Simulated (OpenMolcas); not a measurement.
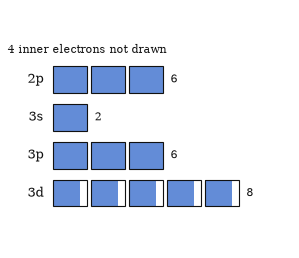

*The outer shells of the leading configuration of the lowest level: a box for each of the 2l + 1 orbitals, shaded by the share of the shell that is filled, with the electron count at the right.*

# Run report: Ni²⁺, multiconfigurational calculation

System: Ni²⁺, among 4 point charges of −2 e at 2.31 Å, tetrahedron (Td), whose field is part of the energies.
Method: state-averaged SS-CASPT2, IPEA shift 0.25, imaginary shift 0.1 hartree, closed shells 3s 3p correlated, active space 8 electrons in the shell 3d, basis ANO-RCC-VTZP, DKH2 scalar Hamiltonian, spin-orbit coupling by RASSI with atomic mean-field integrals (OpenMolcas).

### The input
```
&GATEWAY
Coord
1

Ni 0.0 0.0 0.0
Basis=ANO-RCC-VTZP
Group=NoSym
NoMove
AngMom=0.0 0.0 0.0
AMFI
XField
4 Angstrom 0
1.333679 1.333679 1.333679 -2.000000
1.333679 -1.333679 -1.333679 -2.000000
-1.333679 1.333679 -1.333679 -2.000000
-1.333679 -1.333679 1.333679 -2.000000
&SEWARD
&RASSCF
FileOrb=start.orb
Symmetry=1
Spin=3
nActEl=8 0 0
Inactive=9
Ras2=5
CIRoot=10 10 1
SDav=10
CIMx=300
Iter=120 100
PrWF=0.3
OrbListing=Nothing
MaxOrb=0
>>> COPY $Project.JobIph JOB001
&RASSCF
FileOrb=start.orb
Symmetry=1
Spin=1
nActEl=8 0 0
Inactive=9
Ras2=5
CIRoot=15 15 1
SDav=15
CIMx=300
Iter=120 100
PrWF=0.3
OrbListing=Nothing
MaxOrb=0
>>> COPY $Project.JobIph JOB002
&RASSI
NrOfJobIphs=2 10 15
1 2 3 4 5 6 7 8 9 10
1 2 3 4 5 6 7 8 9 10 11 12 13 14 15
IphNames
JOB001
JOB002
EJob
SpinOrbit
DIPRint=1.0
SOCoupling=1000.0
Subsets=2
Property=9
'ANGMOM' 1 'ANGMOM' 2 'ANGMOM' 3 'MLTPL  1' 1 'MLTPL  1' 2 'MLTPL  1' 3
'AMFI' 1 'AMFI' 2 'AMFI' 3
SOProperty=3
'ANGMOM' 1 'ANGMOM' 2 'ANGMOM' 3
>>> COPY JOB001 $Project.JobIph
&CASPT2
Multistate=10 1 2 3 4 5 6 7 8 9 10
NoMult
Frozen=5
IPEA=0.25
Imaginary=0.1
MaxIter=60
WThr=0.0 0.3 0.05
PrWF=0.5
NoMix
>>> COPY JOB002 $Project.JobIph
&CASPT2
Multistate=15 1 2 3 4 5 6 7 8 9 10 11 12 13 14 15
NoMult
Frozen=5
IPEA=0.25
Imaginary=0.1
MaxIter=60
WThr=0.0 0.3 0.05
PrWF=0.5
NoMix
```

The file start.orb holds starting orbitals from an earlier step. A driver script formed the levels outside the program, from RASSI's spin-orbit matrix and the CASPT2 energies (for multi-state variants, the effective Hamiltonian), averaged over the components of each term or state. The log and the time are those of the CASPT2 step.

Command:
```bash
OMP_NUM_THREADS=1 MOLCAS_MEM=1689 MOLCAS_PROJECT=a pymolcas a.inp > a.log  # once for each step of the input, in one work folder
```

### Log (extracts)
```
--- CASPT2 ---
Orbital specifications:
      -----------------------

      Symmetry species                           1
                                                 a
      Frozen orbitals                            5
      Inactive orbitals                          4
      Active orbitals                            5
      Secondary orbitals                        45
      Deleted orbitals                           0
      Number of basis functions                 59
Type of calculation                        SS-CASPT2
      Fock operator                              state-specific
      IPEA shift                                 0.25
      Real shift                                 0.00
      Imaginary shift                            0.10
      The input orbitals will be transformed to quasi-canonical
Reference energy:       -1521.8830076271
      E2 (Non-variational):      -0.6304802276
      Shift correction:          -0.0001231191
      E2 (Variational):          -0.6306033467
      Total energy:           -1522.5136109738
      Residual norm:              0.0000004111
      Reference weight:           0.93451
      Contributions to the CASPT2 correlation energy
      Active & Virtual Only:         -0.2701741283
      One Inactive Excited:          -0.2731056694
      Two Inactive Excited:          -0.0872004299
Reference energy:       -1521.8830076271
      E2 (Non-variational):      -0.6294009969
      Shift correction:          -0.0001213718
      E2 (Variational):          -0.6295223687
      Total energy:           -1522.5125299958
      Residual norm:              0.0000004316
      Reference weight:           0.93488
      Contributions to the CASPT2 correlation energy
      Active & Virtual Only:         -0.2694773615
      One Inactive Excited:          -0.2727756717
      Two Inactive Excited:          -0.0871479637
::    CASPT2 Root  1     Total energy:  -1522.51361097
::    CASPT2 Root  2     Total energy:  -1522.51253000
::    CASPT2 Root  3     Total energy:  -1522.51243628
::    CASPT2 Root  4     Total energy:  -1522.50915882
::    CASPT2 Root  5     Total energy:  -1522.50899746
::    CASPT2 Root  6     Total energy:  -1522.50915636
::    CASPT2 Root  7     Total energy:  -1522.50531230
::    CASPT2 Root  8     Total energy:  -1522.44036130
::    CASPT2 Root  9     Total energy:  -1522.44037455
::    CASPT2 Root 10     Total energy:  -1522.44039868
--- CASPT2 ---
Orbital specifications:
      -----------------------

      Symmetry species                           1
                                                 a
      Frozen orbitals                            5
      Inactive orbitals                          4
      Active orbitals                            5
      Secondary orbitals                        45
      Deleted orbitals                           0
      Number of basis functions                 59
Type of calculation                        SS-CASPT2
      Fock operator                              state-specific
      IPEA shift                                 0.25
      Real shift                                 0.00
      Imaginary shift                            0.10
      The input orbitals will be transformed to quasi-canonical
Reference energy:       -1521.8073403790
      E2 (Non-variational):      -0.6488014140
      Shift correction:          -0.0001271344
      E2 (Variational):          -0.6489285485
      Total energy:           -1522.4562689275
      Residual norm:              0.0000001965
      Reference weight:           0.93130
      Contributions to the CASPT2 correlation energy
      Active & Virtual Only:         -0.2797612980
      One Inactive Excited:          -0.2739748694
      Two Inactive Excited:          -0.0950652466
Reference energy:       -1521.8073403790
      E2 (Non-variational):      -0.6489226786
      Shift correction:          -0.0001273564
      E2 (Variational):          -0.6490500349
      Total energy:           -1522.4563904139
      Residual norm:              0.0000002041
      Reference weight:           0.93126
      Contributions to the CASPT2 correlation energy
      Active & Virtual Only:         -0.2798324374
      One Inactive Excited:          -0.2740192835
      Two Inactive Excited:          -0.0950709577
::    CASPT2 Root  1     Total energy:  -1522.45626893
::    CASPT2 Root  2     Total energy:  -1522.45639041
::    CASPT2 Root  3     Total energy:  -1522.45643623
::    CASPT2 Root  4     Total energy:  -1522.45476951
::    CASPT2 Root  5     Total energy:  -1522.45470633
::    CASPT2 Root  6     Total energy:  -1522.41422702
::    CASPT2 Root  7     Total energy:  -1522.41440079
::    CASPT2 Root  8     Total energy:  -1522.41443431
::    CASPT2 Root  9     Total energy:  -1522.41323405
::    CASPT2 Root 10     Total energy:  -1522.41318438
::    CASPT2 Root 11     Total energy:  -1522.41291840
::    CASPT2 Root 12     Total energy:  -1522.41207315
::    CASPT2 Root 13     Total energy:  -1522.41183486
::    CASPT2 Root 14     Total energy:  -1522.41278658
::    CASPT2 Root 15     Total energy:  -1522.27630894
```

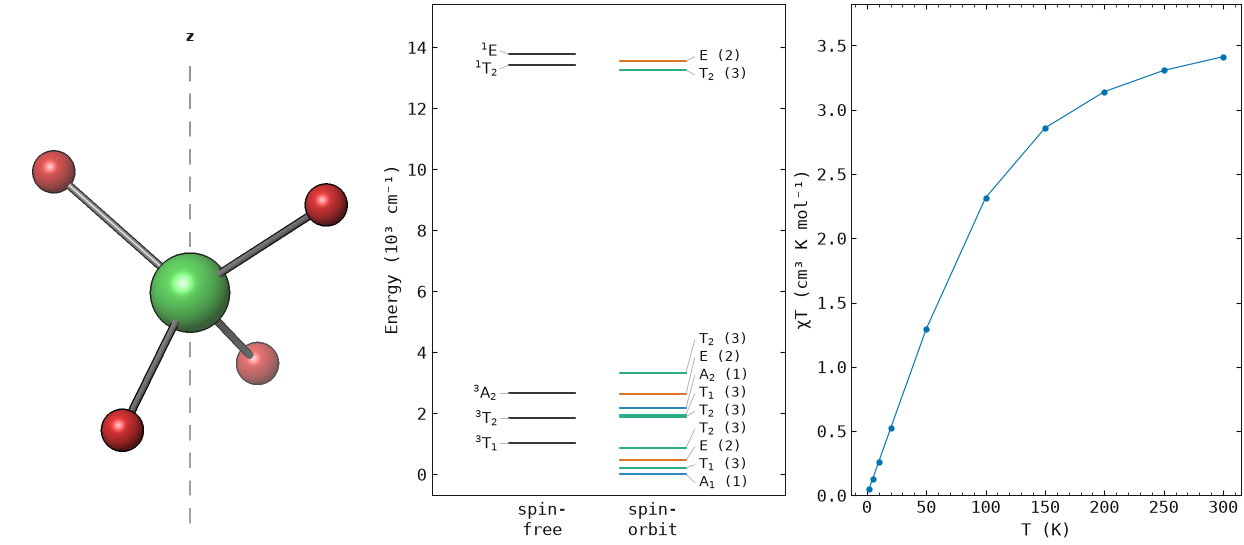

*Ni²⁺ (3d⁸) among 4 point charges of −2 e at 2.31 Å, arranged as: tetrahedron (Td), with its levels and susceptibility. Labels give the representation in O, Td, D4 or D3 as the site allows (double group for half-integer spin) where it could be assigned and, in brackets, the degeneracy; spin-free states, where drawn, share the zero of the spin-orbit levels. Powder susceptibility by Van Vleck's formula.*

The ground level is A₁, non-degenerate, 100 % from states of spin multiplicity 3. The next level lies at 212 cm⁻¹ (T₁). The lowest spin-free state is ³T₁, from the free-ion F term; of the same spin there follow at 824 cm⁻¹ (³T₂) and 1,660 cm⁻¹ (³A₂) above it. χT is 0.0520 cm³ K mol⁻¹ at 2 K and 3.41 at 300 K, an effective moment of 5.22 μB.

### Summary

| quantity | value |
| --- | --- |
| outcome | converged; degenerate states are split by up to 258 cm⁻¹ |
| energy of the lowest spin-free term | −1522.51286 hartree |
| energy of the lowest spin-orbit level | −1522.51748 hartree |
| CASPT2 correlation energy | −0.6299 hartree |
| largest spread among components of a term | 257.8 cm⁻¹ |
| lowest reference weight | 0.926 |
| hardware | 1 CPU thread, shared host |
| wall time | 6.2 s |

### Remarks

The components of ³T1, which symmetry makes degenerate, are split by 258 cm⁻¹ in CASPT2, and those of 1 more by over 50 cm⁻¹. This is an artefact; the levels of such states rest on averages and are uncertain by about as much. To bear in mind: point charges lack covalency, field too small at true ligand charges.
